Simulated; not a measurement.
**Run report: Al, single-point calculation**

System: Al (slab, 3 atoms in the cell).
Method: DFT, r2SCAN, plane waves, PAW, PAW set soft_1, no spin polarisation.

The structure derives from an entry of the Crystallography Open Database. Figures and captions count atoms from 1; the log counts them from 0 in places.

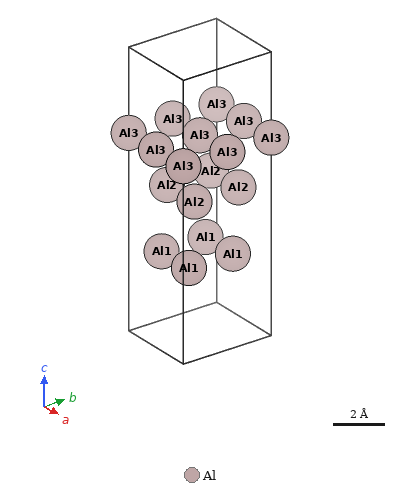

*The structure as given in the input (spheres-only view of the 2 × 2 repeat of the cell, with the vacuum cut short, seen slightly off an axis; atoms are numbered from 1 in the order of the input). An atom can appear more than once, as a periodic image.*

Input:
```yaml
crystal:
  lattice:
    - [2.8390753325, 0.0, 0.0]
    - [-1.4195376663, 2.4587113612, 0.0]
    - [0.0, 0.0, 18.636190604]
  atoms:
    - { symbol: Al, position: [0.6666666667, 0.3333333333, 0.3756132435] }
    - { symbol: Al, position: [0.3333333333, 0.6666666667, 0.4982401774] }
    - { symbol: Al, position: [0.0, 0.0, 0.620831762] }
basis:
  ecutwfc: 420
kpoints:
  mp_grid: { grid: [12, 12, 1] }
hamiltonian:
  xc: r2scan
  pseudopotentials: { kind: paw, paw: { folder: soft_1 } }
scf:
  occupations: { method: gaussian, width: 0.1 }
output:
  forces: true
  eigenvalues: true
efield:
  axis: 3
  dipole_correction: true
  ramp_width: 0.04
```

Machine: 1 thread of Intel Xeon (Granite Rapids), 32 GiB of memory available, shared host.

Launch command:
```bash
dft run input.yaml --threads 1 --pin off --max-ram 3072MiB --backend cpu --events-out ev --progress --plain --runs-dir out
```

Output:
```
Warning: basis.ecutwfc = 420 eV is below the records' recommended 500 eV, and the density's cutoff is lower with it unless basis.ecutrho_ratio is high enough to keep the records' density cutoff: compare with a run at a higher cutoff
Engine: dft, x86_64-unknown-linux-gnu
Pseudopotentials: kind: paw
Pseudopotential: Al, paw, valence charge 3, recommended cutoff 500 eV (meta_gga), [file]
Functional definition: r2SCAN
  parameter k0 = 0.174
  parameter k1 = 0.065
  parameter a1 = 4.9479
  exchange = r2scan_x(k0 = k0, k1 = k1, a1 = a1)
  correlation = r2scan_c
Crystal: 3 atoms, lattice volume = 130.089 Å³
Basis set: ecut = 420 eV, 2559 PW (Γ), exchange–correlation on 80×80×500 points (64 copies of the dense FFT grid, shifted against one another)
Bands: 9, of which v1, the nominal top of the filled ones, is band 5 counted from 1 (4 counted from 0)
Symmetry: 6 space group operations
Space group: P3m1 (ITA 156), of the structure as read, at distance tolerance 5.1e-5 Å
k-points: 19 of 144 (time reversal used)
Non-local potential: Al, projectors of the file, l = 0: 2, l = 1: 2, l = 2: 1
PAW form: soft (Blöchl's): semilocal exchange-correlation on the pseudo side does not see the compensation charge
PAW frozen core: Al, regenerated for the run's functional (the file was generated under x = pbe(κ = 0.804, μ = 0.2195149727645171), c = pbe(β = 0.06672455060314922))
PAW one-centre angular grid: Al, 302 points (default); XC on 160 Gauss nodes
Initial density: superposition of atomic densities (neutral atoms: chi_scale 0, normalization atom)
Initial wavefunctions: pseudopotential atomic-orbital guess
Functional: x = r2scan, c = r2scan; τ floored in thin density (d = 2e-4 eV/Å³)
SCF iter   1: F=—  HF=-1620.877667 eV  |F-HF|=—  |Δ(HF+E_count)|=         —  Δρ=1.95e-2  dr2=3.02e0  dr2_τ=1.39e-2  ethr=3.10e-3  p=-0.000 e·Å  D=-9.64e-9 V/Å  ΔV_dip=0.00 eV  dr2_dipole=4.40e-8  V_vac-E_F(+/−)=6.44/6.44 eV  ⟨swp⟩=9.5  Hψ=1835  notcnv=0
efield: sawtooth ramp at fractional position 0.9782 (placed from the atoms, in the widest stretch of the axis that holds none; the zero of the levels goes with the place), width 0.0400; the density the first Hamiltonian is built on has a dipole p = -0.000 e·Å; the dipole correction subtracts the counter field D = -9.64e-9 V/Å, which shifts the + side's vacuum level by +0.00 eV against the − side's; the planar-averaged density in the ramp window peaks in size at 3.2e-8 e/Å³
preconditioner: auto → LDOS  [metal: Δε(μ)=0.046 eV  Ē_g=8.054 eV  σ=0.100 eV  W_gap=0.25  n_scr=10 (ndim 8)  ℏωp=9.8 eV  f_vac=0.456  D(μ)=1.58/eV (n_scr^D=8)  β→1.0]
SCF iter   2: F=—  HF=-1620.443590 eV  |F-HF|=—  |Δ(HF+E_count)|=   4.34e-1  Δρ=8.68e-3  dr2=3.68e-1  dr2_τ=2.39e-3  ethr=3.10e-3  p=0.001 e·Å  D=8.96e-4 V/Å  ΔV_dip=-0.02 eV  dr2_dipole=4.53e-5  V_vac-E_F(+/−)=3.30/3.32 eV  ⟨swp⟩=3.2  Hψ=501  notcnv=0  defer=8
SCF iter   3: F=—  HF=-1620.446280 eV  |F-HF|=—  |Δ(HF+E_count)|=   2.69e-3  Δρ=1.78e-3  dr2=1.21e-2  dr2_τ=1.84e-5  ethr=3.10e-3  p=0.000 e·Å  D=3.70e-4 V/Å  ΔV_dip=-0.01 eV  dr2_dipole=1.26e-6  V_vac-E_F(+/−)=4.01/4.02 eV  ⟨swp⟩=3.0  Hψ=410  notcnv=0  defer=6
SCF iter   4: F=—  HF=-1620.446995 eV  |F-HF|=—  |Δ(HF+E_count)|=   7.15e-4  Δρ=3.08e-4  dr2=1.07e-4  dr2_τ=3.99e-7  ethr=1.34e-4  p=-0.000 e·Å  D=-7.68e-5 V/Å  ΔV_dip=0.00 eV  dr2_dipole=1.01e-7  V_vac-E_F(+/−)=3.87/3.87 eV  ⟨swp⟩=2.1  Hψ=279  notcnv=0  defer=6
SCF iter   5: F=—  HF=-1620.447112 eV  |F-HF|=—  |Δ(HF+E_count)|=   1.17e-4  Δρ=7.04e-5  dr2=1.69e-5  dr2_τ=5.41e-8  ethr=1.19e-6  p=0.000 e·Å  D=7.71e-5 V/Å  ΔV_dip=-0.00 eV  dr2_dipole=1.26e-6  V_vac-E_F(+/−)=3.87/3.88 eV  ⟨swp⟩=2.5  Hψ=282  notcnv=0  defer=6
SCF iter   6: F=—  HF=-1620.447117 eV  |F-HF|=—  |Δ(HF+E_count)|=   4.66e-6  Δρ=2.07e-5  dr2=1.96e-6  dr2_τ=8.48e-9  ethr=1.87e-7  p=-0.000 e·Å  D=-3.08e-5 V/Å  ΔV_dip=0.00 eV  dr2_dipole=7.17e-8  V_vac-E_F(+/−)=3.87/3.87 eV  ⟨swp⟩=2.4  Hψ=240  notcnv=0  defer=6
SCF iter   7: F=-1620.447117 eV  HF=-1620.447117 eV  |F-HF|=2.44e-8  |Δ(HF+E_count)|=   2.68e-8  Δρ=5.12e-6  dr2=4.93e-8  dr2_τ=1.12e-10  ethr=1.11e-9  p=-0.000 e·Å  D=-9.76e-6 V/Å  ΔV_dip=0.00 eV  dr2_dipole=3.48e-10  V_vac-E_F(+/−)=3.87/3.87 eV  ⟨swp⟩=8.9  Hψ=1256  notcnv=0
SCF 1 converged in 7 iterations: F = -1620.447117 eV  dr2 = 4.93e-8
  greatest PAW one-centre occupation: 0.457 electrons in one spin orbital (limit 2), on the Al atom at site 2 (counted from 0), in its partial waves of l = 0
```

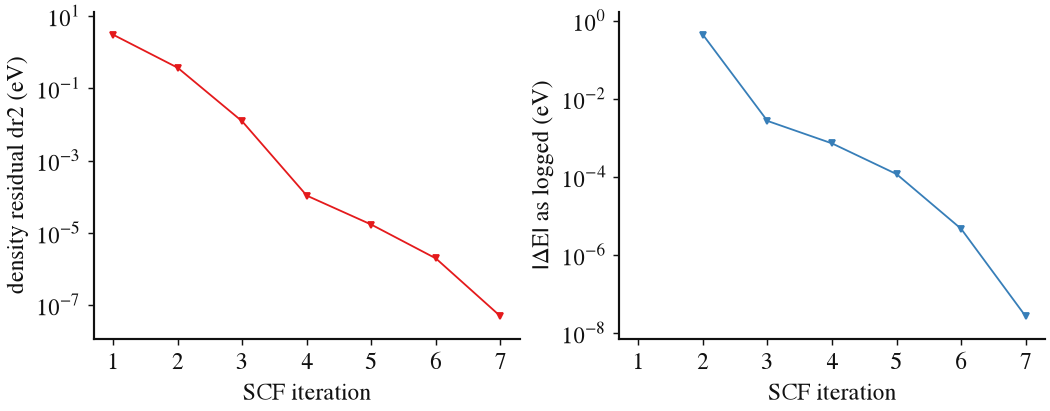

*Convergence of the self-consistent field: density residual dr2 and size of the energy change against the SCF iteration.*

The residual falls at every step.

```
SCF converged after 7 iterations
Free energy (F): -1620.447117 eV
Harris-Foulkes:  -1620.447117 eV  (|F-HF|=2.44e-8)
Internal energy: -1620.439350 eV  (E = F + TS)
E sigma→0 (E₀):  -1620.443234 eV
Entropy (-TS):   -0.007767 eV (-2.589 meV/atom)
Fermi energy:    0.684923 eV
Dipole field:    D = 0.000021 V/Å  (p = 0.000015 e·Å, saw-weighted, corrected)
Work function:   Φ+ = 3.8733 eV   Φ− = 3.8737 eV
Levels:          The Fermi level and band energies are counted from a zero that moves with the ramp; work functions are not
--- Per-component energies (eV) ---
  E_band       = -34.040983
  E_kinetic    = 65.645241
  E_local      = -1285.152340  (includes V_loc(G=0)·N_el)
  E_nonlocal   = 28.607577
  E_hartree    = 627.212255
  E_xc         = -103.081344
  E_vxc        = -91.365865  (∫ρ·V_xc dr)
  E_paw        = -1424.563480  (= ΣΔE_a)
  E_vpaw       = -9.813619  (= ΣTr[D̂ρ^β])
  E_aug_tail   = -0.000006  (compensation charges beyond the density's cutoff)
  E_vtau       = 3.613951  (kinetic-family band-sum trace: ∫τ·v_τ [+ j·A + Jᵃ·Aᵃ] dr)
  E_efield     = 0.000000  (sawtooth field / dipole correction)
  E_vefield    = -0.000000  (∫n·V_field dr)
  E_ewald      = 471.073073
  E_core_change = -0.180324  (= ΣΔE_core)
  E_smearing   = -0.007767  (= −TS)
  E_closure    = 0.000000  (closes the sum)
  Σ components = -1620.447117   (vs F -1620.447117, Δ=0.00e0)
--- Forces (eV/Å), atoms counted from 1 ---
  atom   1  Al     0.00000000    -0.00000000     0.05921808
  atom   2  Al    -0.00000000     0.00000000    -0.00201683
  atom   3  Al    -0.00000000     0.00000000    -0.05724031
  max |Σ_I F_I| component: 3.91e-5 eV/Å
--- Band table (eV; the first three rows and the last of 19) ---
  k-point 0: bands = ["-10.7477", "-8.9029", "-5.9521", "-2.7752", "1.1585", "3.8947", "4.5435", "6.2379", "6.2685"]
  k-point 1: bands = ["-10.5680", "-8.7245", "-5.7745", "-2.6040", "1.3256", "4.0615", "4.7146", "6.3952", "6.4352"]
  k-point 2: bands = ["-10.0301", "-8.1907", "-5.2440", "-2.0909", "1.8150", "4.5353", "5.2207", "6.3831", "6.9192"]
  k-point 18: bands = ["-2.4630", "-2.4629", "-2.2641", "-1.2448", "-0.2932", "-0.2927", "2.5786", "2.5789", "2.9751"]
```

Results in brief:

```json
{"quantity": "outcome", "value": "converged"}
{"quantity": "electrons treated", "value": "9"}
{"quantity": "free energy", "value": "−1620.4471 eV"}
{"quantity": "Fermi energy", "value": "0.685 eV"}
{"quantity": "gap on the k-point mesh", "value": "none (metallic)"}
{"quantity": "largest force (length of the vector)", "value": "0.059 eV/Å"}
{"quantity": "wall time", "value": "3.5 s"}
{"quantity": "peak memory", "value": "0.54 GiB"}
```

Remarks:

Settings chosen away from the usual ones: hamiltonian.xc set to r2scan (from pbesol). These settings are looser than, or depart from, a standard set-up, so the numbers are not reference values for this system. Warnings of the run: the cutoff is below the recommended one.
